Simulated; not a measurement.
# LaCoSi: which magnetic order is lowest

Aim: find out whether LaCoSi carries moments, and which collinear order costs least.

Method: PBE; plane-wave spin-polarised DFT, collinear, default PAW files, self-consistent single point.

In doubt: warnings of the run leave room for a lower electronic state (step 3), so energies may not be the lowest and differences between runs may mislead.

## (1) The structure

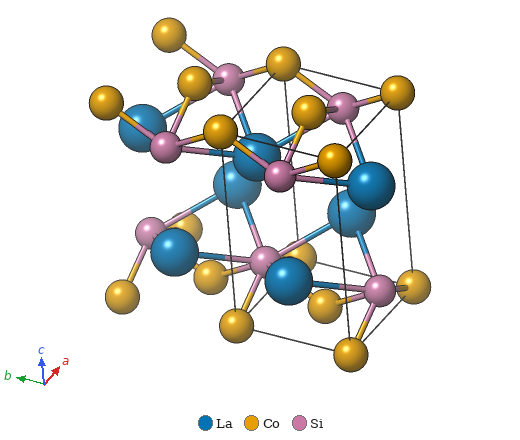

The starting structure, seen from a free direction (lanthanum blue, cobalt orange, silicon pink). 1×2×1 cells are drawn. Some periodic images of atoms are drawn too.

## (2) Run 1 (ferro ++)

The first start has every moment pointing the same way.

Input file input.yaml:

```yaml
crystal:
  lattice:
    - [4.06113066, 0.0, 0.0]
    - [0.0, 4.06113066, 0.0]
    - [0.0, 0.0, 7.30427839]
  atoms:
    - { symbol: La, position: [0.0, 0.5, 0.30481981] }
    - { symbol: La, position: [0.5, 0.0, 0.69518019] }
    - { symbol: Co, position: [0.0, 0.0, 0.0], spin: 2.0 }
    - { symbol: Co, position: [0.5, 0.5, 0.0], spin: 2.0 }
    - { symbol: Si, position: [0.0, 0.5, 0.84599804] }
    - { symbol: Si, position: [0.5, 0.0, 0.15400196] }
magnetization:
  spin_polarized: true
kpoints:
  mp_grid: { grid: [10, 10, 6] }
hamiltonian:
  xc: pbe
scf:
  occupations: { method: fermi_dirac, width: 0.05 }
  lower_state_search: "off"
checkpoint:
  write: ground.run
  compress: false
  write_wavefunctions: false
  write_every: 100000
output:
  write_density: true
  write_potential: true
  elf: true
  volumetric_format: npy
```

Launch:

```console
$ dft run input.yaml --threads 4 --pin off --max-ram 8192MiB --backend cpu --events-out ev --progress --plain --runs-dir out
```

Numbers of over 12 decimals in the logs are rounded to 6 here.

Output:

```text
Engine: dft, x86_64-unknown-linux-gnu
Pseudopotentials: kind: paw
Pseudopotential: La, paw, valence charge 11, recommended cutoff 420 eV (normal), La.paw
Pseudopotential: Co, paw, valence charge 17, recommended cutoff 420 eV (normal), Co.paw
Pseudopotential: Si, paw, valence charge 4, recommended cutoff 420 eV (normal), Si.paw
Functional definition: PBE
  parameter kappa = 0.804
  parameter beta = 0.066725
  exchange = pbe_x(kappa = kappa, mu = beta*pi^2/3)
  correlation = pbe_c(beta = beta)
Crystal: 6 atoms, lattice volume = 120.468 Å³
Basis set: ecut = 420 eV, 2377 PW (Γ)
Bands: 41, of which v1, the nominal top of the filled ones, is band 32 counted from 1 (31 counted from 0)
Symmetry: 16 space group operations
Space group: P4/nmm (ITA 129), of the structure as read, at distance tolerance 4.9e-5 Å
Magnetic group: BNS 129.411 (UNI 1071), of the structure as read, at distance tolerance 4.9e-5 Å
k-points: 84 of 600
Non-local potential: La, projectors of the file, l = 0: 3, l = 1: 2, l = 2: 2, l = 3: 3
Non-local potential: Co, projectors of the file, l = 0: 3, l = 1: 2, l = 2: 3, l = 3: 1
Non-local potential: Si, projectors of the file, l = 0: 2, l = 1: 2, l = 2: 2
PAW form: soft (Blöchl's): semilocal exchange-correlation on the pseudo side does not see the compensation charge
PAW one-centre angular grid: La, 590 points (default); XC on 64 Gauss nodes
PAW one-centre angular grid: Co, 590 points (default); XC on 64 Gauss nodes
PAW one-centre angular grid: Si, 110 points (default); XC on 64 Gauss nodes
Initial density: superposition of atomic densities (chi_scale 0.1, normalization cell, long waves kept (reshape's long-wave potential 0.10 eV rms))
Starting moments: Σ|m| = 4 μB on 2 of 6 sites
Initial wavefunctions: pseudopotential atomic-orbital guess
Functional: x = pbe(κ = 0.804, μ = 0.219515), c = pbe(β = 0.066725)
SCF iter   1: F=—  HF=-24030.274171 eV  |F-HF|=—  |Δ(HF+E_count)|=         —  Δρ=1.38e-1 (↑1.38e-1 ↓7.92e-2)  dr2=4.63e1  dr2_m=1.20e0  M=1.829 μB ∫|m|=3.358 μB  β_m=0.30  ethr=3.10e-3  ⟨swp⟩=6.9  Hψ=30709  notcnv=0
preconditioner: auto → Kerker (q_TF=auto, 2.455 Å⁻¹)  [metal: Δε(μ)=0.004 eV  Ē_g=8.103 eV  σ=0.050 eV  W_gap=0.02  n_scr=36 (ndim 8)  ℏωp=22.4 eV  f_vac=0.000  D(μ)=7.98/eV (n_scr^D=84)]
spin=Collinear: Kerker preconditioning applied to the charge; magnetization (m = ρ↑ − ρ↓) channel mixes plain (no charge-response kernel on spin).
SCF iter   2: F=—  HF=-24031.446213 eV  |F-HF|=—  |Δ(HF+E_count)|=    1.17e0  Δρ=1.82e-1 (↑4.27e-2 ↓1.82e-1)  dr2=5.48e1  dr2_m=5.78e0  M=0.814 μB ∫|m|=1.093 μB  β_m=0.30  ethr=3.10e-3  ⟨swp⟩=5.5  Hψ=21604  notcnv=0  defer=191
SCF iter   3: F=—  HF=-24028.159846 eV  |F-HF|=—  |Δ(HF+E_count)|=    3.29e0  Δρ=4.23e-2 (↑2.47e-2 ↓4.23e-2)  dr2=2.21e0  dr2_m=1.11e0  M=1.085 μB ∫|m|=1.922 μB  β_m=0.30  ethr=3.10e-3  ⟨swp⟩=4.2  Hψ=16922  notcnv=0  defer=323
SCF iter   4: F=—  HF=-24028.108061 eV  |F-HF|=—  |Δ(HF+E_count)|=   5.18e-2  Δρ=2.59e-2 (↑2.59e-2 ↓2.49e-2)  dr2=4.92e-1  dr2_m=6.74e-1  M=1.009 μB ∫|m|=1.865 μB  β_m=0.30  ethr=3.10e-3  ⟨swp⟩=4.2  Hψ=11794  notcnv=0  defer=178
SCF iter   5: F=—  HF=-24028.128653 eV  |F-HF|=—  |Δ(HF+E_count)|=   2.06e-2  Δρ=2.64e-2 (↑1.37e-2 ↓2.64e-2)  dr2=3.31e-1  dr2_m=4.31e-1  M=0.994 μB ∫|m|=1.742 μB  β_m=0.30  ethr=7.69e-4  ⟨swp⟩=4.0  Hψ=12126  notcnv=0  defer=180
SCF iter   6: F=—  HF=-24028.128024 eV  |F-HF|=—  |Δ(HF+E_count)|=   6.29e-4  Δρ=1.86e-2 (↑1.86e-2 ↓1.41e-2)  dr2=2.52e-2  dr2_m=2.93e-1  M=0.908 μB ∫|m|=1.692 μB  β_m=0.30  ethr=5.17e-4  ⟨swp⟩=3.2  Hψ=9887  notcnv=0  defer=171
SCF iter   7: F=—  HF=-24028.160342 eV  |F-HF|=—  |Δ(HF+E_count)|=   3.23e-2  Δρ=1.79e-2 (↑1.79e-2 ↓9.65e-3)  dr2=8.39e-2  dr2_m=2.07e-1  M=0.849 μB ∫|m|=1.622 μB  β_m=0.30  ethr=3.93e-5  ⟨swp⟩=3.6  Hψ=14296  notcnv=0  defer=146
Mixer restart at iter 7: flushing history
spin-set hold released at iteration 7 (site moments contracting): the magnetisation degrees of freedom join the quasi-Newton model from the next iteration; the mixer history was flushed
SCF iter   8: F=—  HF=-24028.174773 eV  |F-HF|=—  |Δ(HF+E_count)|=   1.44e-2  Δρ=1.33e-2 (↑9.11e-3 ↓1.33e-2)  dr2=1.77e-2  dr2_m=1.38e-1  M=0.844 μB ∫|m|=1.539 μB  β_m=0.58  ethr=3.93e-5  ⟨swp⟩=2.6  Hψ=10522  notcnv=0  defer=143
SCF iter   9: F=—  HF=-24028.210737 eV  |F-HF|=—  |Δ(HF+E_count)|=   3.60e-2  Δρ=1.81e-2 (↑1.81e-2 ↓2.11e-3)  dr2=4.07e-1  dr2_m=7.70e-2  M=0.740 μB ∫|m|=1.445 μB  β_m=0.33  ethr=2.77e-5  ⟨swp⟩=3.3  Hψ=14840  notcnv=0  defer=144  recentre
SCF iter  10: F=—  HF=-24028.194415 eV  |F-HF|=—  |Δ(HF+E_count)|=   1.63e-2  Δρ=9.52e-3 (↑3.65e-3 ↓9.52e-3)  dr2=3.65e-2  dr2_m=4.75e-2  M=0.791 μB ∫|m|=1.380 μB  β_m=0.64  ethr=2.77e-5  ⟨swp⟩=3.2  Hψ=15412  notcnv=0  defer=143
SCF iter  11: F=—  HF=-24028.202165 eV  |F-HF|=—  |Δ(HF+E_count)|=   7.75e-3  Δρ=7.33e-4 (↑7.33e-4 ↓2.83e-4)  dr2=6.67e-4  dr2_m=9.60e-5  M=0.709 μB ∫|m|=1.132 μB  β_m=0.82  ethr=2.77e-5  ⟨swp⟩=2.4  Hψ=12423  notcnv=0  defer=140
SCF iter  12: F=—  HF=-24028.202373 eV  |F-HF|=—  |Δ(HF+E_count)|=   2.08e-4  Δρ=6.17e-4 (↑6.17e-4 ↓3.45e-4)  dr2=9.49e-4  dr2_m=2.76e-5  M=0.709 μB ∫|m|=1.115 μB  β_m=0.82  ethr=1.04e-6  ⟨swp⟩=2.0  Hψ=11080  notcnv=0  defer=140
SCF iter  13: F=—  HF=-24028.202370 eV  |F-HF|=—  |Δ(HF+E_count)|=   2.78e-6  Δρ=1.70e-4 (↑1.70e-4 ↓1.26e-4)  dr2=1.01e-4  dr2_m=1.54e-6  M=0.710 μB ∫|m|=1.104 μB  β_m=0.73  ethr=1.04e-6  ⟨swp⟩=1.5  Hψ=7306  notcnv=0  defer=140
SCF iter  14: F=—  HF=-24028.202370 eV  |F-HF|=—  |Δ(HF+E_count)|=   1.18e-7  Δρ=2.64e-5 (↑1.72e-5 ↓2.64e-5)  dr2=3.32e-7  dr2_m=4.86e-7  M=0.712 μB ∫|m|=1.101 μB  β_m=0.86  ethr=1.57e-7  ⟨swp⟩=1.9  Hψ=8570  notcnv=0  defer=140
SCF iter  15: F=—  HF=-24028.202370 eV  |F-HF|=—  |Δ(HF+E_count)|=   1.13e-7  Δρ=1.55e-5 (↑1.00e-5 ↓1.55e-5)  dr2=8.22e-7  dr2_m=3.25e-8  M=0.712 μB ∫|m|=1.099 μB  β_m=0.93  ethr=1.56e-10  ⟨swp⟩=12.9  Hψ=34200  notcnv=0
SCF iter  16: F=—  HF=-24028.202370 eV  |F-HF|=—  |Δ(HF+E_count)|=   1.25e-7  Δρ=1.08e-5 (↑1.08e-5 ↓6.64e-6)  dr2=3.31e-7  dr2_m=7.03e-9  M=0.712 μB ∫|m|=1.099 μB  β_m=0.88  ethr=5.19e-10  ⟨swp⟩=2.0  Hψ=9048  notcnv=0
SCF iter  17: F=-24028.202370 eV  HF=-24028.202370 eV  |F-HF|=1.21e-9  |Δ(HF+E_count)|=   5.40e-9  Δρ=1.06e-6 (↑1.06e-6 ↓8.96e-7)  dr2=3.18e-9  dr2_m=2.53e-10  M=0.712 μB ∫|m|=1.098 μB  ethr=1.56e-10  ⟨swp⟩=1.5  Hψ=15384  notcnv=0
SCF 1 converged in 17 iterations: F = -24028.202370 eV  dr2 = 3.18e-9
  greatest PAW one-centre occupation: 1.000 electrons in one spin orbital (limit 2), on the Co atom at site 3 (counted from 0), in its partial waves of l = 1
SCF converged after 17 iterations
Magnetization: 0.7119 μB (32.3559 up, 31.6441 down)
Absolute magnetization: 1.0986 μB (∫|ρ↑−ρ↓|, with the PAW one-centre terms)
Spin contamination: 0.0730 ħ² per cell (⟨S²⟩ above its minimum at these occupations)
Per-site moments (μB) at R_I (Å): [(-0.022584, 1.243018), (-0.022584, 1.243018), (0.446316, 0.957545), (0.446316, 0.957545), (-0.00838333, 0.957545), (-0.00838333, 0.957545)]
Free energy (F): -24028.202370 eV
Harris-Foulkes:  -24028.202370 eV  (|F-HF|=1.21e-9)
Internal energy: -24028.179105 eV  (E = F + TS)
E sigma→0 (E₀):  -24028.190738 eV
Entropy (-TS):   -0.023264 eV (-3.877 meV/atom)
Fermi energy:    12.457942 eV
--- Per-component energies (eV) ---
  E_band       = -690.597836
  E_kinetic    = 1385.712463
  E_local      = -11322.031102  (includes V_loc(G=0)·N_el)
  E_nonlocal   = 1150.505236
  E_hartree    = 5007.151591
  E_xc         = -712.238240
  E_vxc        = -805.953946  (∫ρ·V_xc dr)
  E_paw        = -14890.278501  (= ΣΔE_a)
  E_vpaw       = -1113.141551  (= ΣTr[D̂ρ^β])
  E_aug_tail   = 0.000205  (compensation charges beyond the density's cutoff)
  E_ewald      = -4647.000756
  E_smearing   = -0.023264  (= −TS)
  E_closure    = 0.000000  (closes the sum)
  Σ components = -24028.202370   (vs F -24028.202370, Δ=0.00e0)
--- Band table (eV; the first three rows and the last of 168) ---
  k-point 0 ↑: bands = [... 28 lower, 11.4509, 11.6623, 11.7033, 12.3925, 12.6860, 12.8423, 13.6541, 14.1703, ... 5 higher]
  k-point 1 ↑: bands = [... 28 lower, 11.4732, 11.6623, 11.6902, 12.0920, 12.8787, 12.9623, 13.9600, 14.1938, ... 5 higher]
  k-point 2 ↑: bands = [... 28 lower, 11.5192, 11.6397, 11.6623, 11.7671, 13.0287, 13.2301, 14.2224, 14.2224, ... 5 higher]
  k-point 83 ↓: bands = [... 28 lower, 11.4065, 11.4065, 11.4988, 11.4988, 12.9342, 12.9342, 13.6033, 13.6033, ... 5 higher]
```

The job ended after 16 s (4 threads of Intel Xeon Platinum 8559C (Emerald Rapids), shared host; peak memory 0.91 GiB).

Site moment by atom:

```
atom  site moment (μB)
 La1            -0.023
 La2            -0.023
 Co3             0.446
 Co4             0.446
 Si5            -0.008
 Si6            -0.008
```

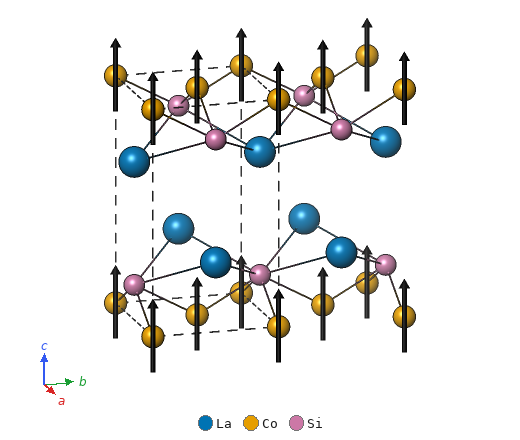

Site moment as arrows, the longest 0.446 μB. Up and down stand for the sign. Arrows give size and sign along the axis of quantisation, drawn up and down the page. 1×2×1 cells are drawn. Some periodic images of atoms are drawn too.

The run ends ferromagnetic, with moments up to 0.446 μB.

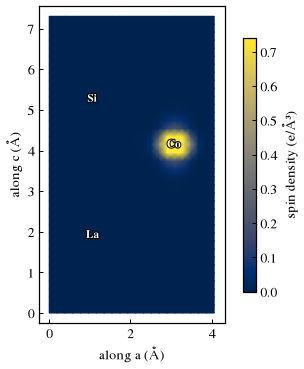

Spin density in the ac plane at fractional y = 0.000, with atoms of La and Co and Si within 0.2 Å of it. The map starts off the cell's origin, so that atoms lie inside it.

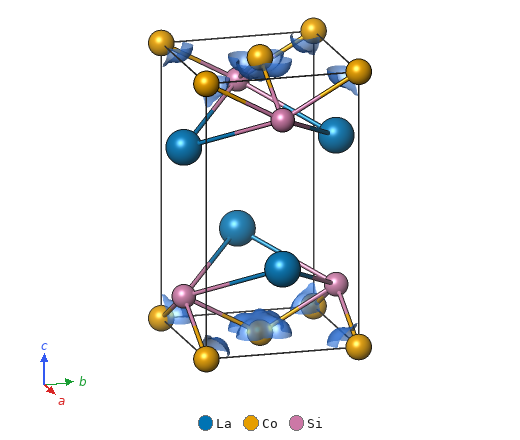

Surface of spin density = 0.068 e/Å³, which holds about 70 % of the integral of its size.

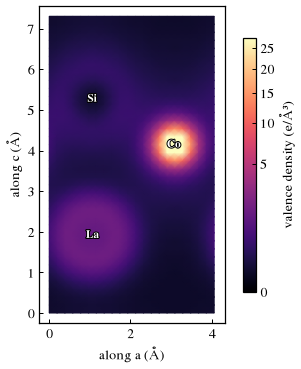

Valence density in the ac plane at fractional y = 0.000, with atoms of La and Co and Si within 0.2 Å of it. It is the smooth field of the valence electrons, not physical close to the nuclei. The map starts off the cell's origin, so that atoms lie inside it. The colour scale is stretched toward low values.

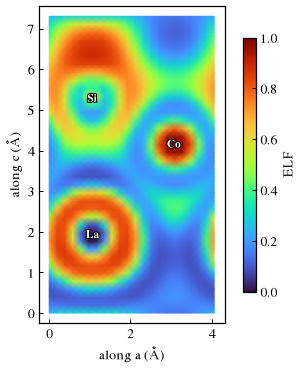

ELF in the ac plane at fractional y = 0.000, with atoms of La and Co and Si within 0.2 Å of it. It is the smooth field of the valence electrons, not physical close to the nuclei. The map starts off the cell's origin, so that atoms lie inside it.

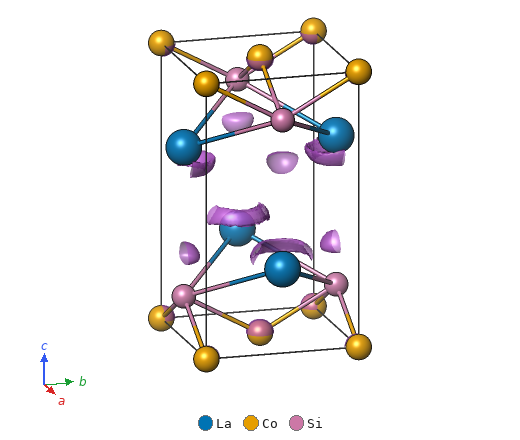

Surface of ELF = 0.85.

## (3) Run 2 (antiferro +−)

Now an order with opposed moments, at the same cutoff and smearing.

input.yaml, the sections that differ from step 2:

```yaml
crystal:
  lattice:
    - [4.06113066, 0.0, 0.0]
    - [0.0, 4.06113066, 0.0]
    - [0.0, 0.0, 7.30427839]
  atoms:
    - { symbol: La, position: [0.0, 0.5, 0.30481981] }
    - { symbol: La, position: [0.5, 0.0, 0.69518019] }
    - { symbol: Co, position: [0.0, 0.0, 0.0], spin: 2.0 }
    - { symbol: Co, position: [0.5, 0.5, 0.0], spin: -2.0 }
    - { symbol: Si, position: [0.0, 0.5, 0.84599804] }
    - { symbol: Si, position: [0.5, 0.0, 0.15400196] }
# magnetization, kpoints, hamiltonian, scf, checkpoint: as in step 2
# output: removed
```

Output:

```text
[...]
Crystal: 6 atoms, lattice volume = 120.468 Å³
Basis set: ecut = 420 eV, 2377 PW (Γ)
Bands: 41, of which v1, the nominal top of the filled ones, is band 32 counted from 1 (31 counted from 0)
Symmetry: 8 space group operations
[...]
k-points: 84 of 600 (time reversal used)
[...]
Starting moments: Σ|m| = 4 μB on 2 of 6 sites
Starting magnetic order: antiferromagnet; an inversion exchanges its spin sublattices: spin-degenerate at every k-point
[...]
SCF iter   1: F=—  HF=-24030.604190 eV  |F-HF|=—  |Δ(HF+E_count)|=         —  Δρ=1.15e-1 (↑1.15e-1 ↓1.15e-1)  dr2=4.91e1  dr2_m=1.12e0  M=0.000 μB ∫|m|=2.956 μB  β_m=0.30  ethr=3.10e-3  ⟨swp⟩=6.8  Hψ=31523  notcnv=0
[...]
SCF iter  27: F=-24028.155391 eV  HF=-24028.155391 eV  |F-HF|=8.84e-10  |Δ(HF+E_count)|=   1.54e-9  Δρ=5.68e-7 (↑5.12e-7 ↓5.68e-7)  dr2=1.11e-9  dr2_m=2.56e-11  M=0.000 μB ∫|m|=0.000 μB  ethr=8.49e-11  ⟨swp⟩=1.1  Hψ=14355  notcnv=0
WARN: the starting moments were not kept: the SCF closed with an absolute magnetisation of 3.7e-5 μB, where they sum to 4 μB in size (2 sites). That is at most 0.1 of that sum. Measured as dr2_m measures the in/out step, that magnetisation stands 8.9e-11 eV from none, at or under the dr2_threshold of 1.0e-7 eV: it is no larger than a step whose dr2_m would equal this threshold. The system may hold no moment; this SCF [...]
The SCF converged. Along the directions that its mixing steps explored, a Ritz value of the dielectric operator 1 − χ₀K read negative at each of the last 4 readings (its real part and the size of its imaginary part sum to between -0.73 and -0.55).
SCF 1 converged in 27 iterations: F = -24028.155391 eV  dr2 = 1.11e-9
[...]
No search for a lower state was made along the close's negative reading: the deck asks for none (scf.lower_state_search: off) (following: asked_to_warn; scf.lower_state_search in the input reference).
SCF converged after 27 iterations
Magnetization: 0.0000 μB (32.0000 up, 32.0000 down)
Absolute magnetization: 0.0000 μB (∫|ρ↑−ρ↓|, with the PAW one-centre terms)
[...]
Per-site moments (μB) at R_I (Å): [(-2.387093445564714e-7, 1.243018), (-2.387093448702241e-7, 1.243018), (-1.7001905294615868e-7, 0.957545), (3.3881506037248053e-6, 0.957545), (5.386876112419906e-8, 0.957545), (5.386876122062381e-8, 0.957545)]
Free energy (F): -24028.155391 eV
[...]
Internal energy: -24028.113216 eV  (E = F + TS)
E sigma→0 (E₀):  -24028.134303 eV
Entropy (-TS):   -0.042175 eV (-7.029 meV/atom)
Fermi energy:    12.516022 eV
[...]
```

Wall time 33 s (4 threads); peak memory 0.89 GiB; 2 min of CPU time.

The site moment vanishes on all atoms.

The run ends non-magnetic by the rule used here (no moment over 0.15 μB; the largest is 0.000), 7.83 meV an atom above the first run in free energy.

[end of part 1 of 2]

[Logs and program files are shortened in this print: banners, set-up blocks, solver, clock and traceback lines can be left out without a mark of their own.]

[Logs are printed without paths, hosts, clocks, repeated set-up lines and the standing remarks that a program may print on its own settings, such as how far it seeks lower states.]

[Hosts, paths, dates, database ids (printed as entryN), source tags and the programs' standing remarks are cut or masked in the printed files.]

[Where a cell is said to come from a database of computed structures, the database is the Materials Project.]
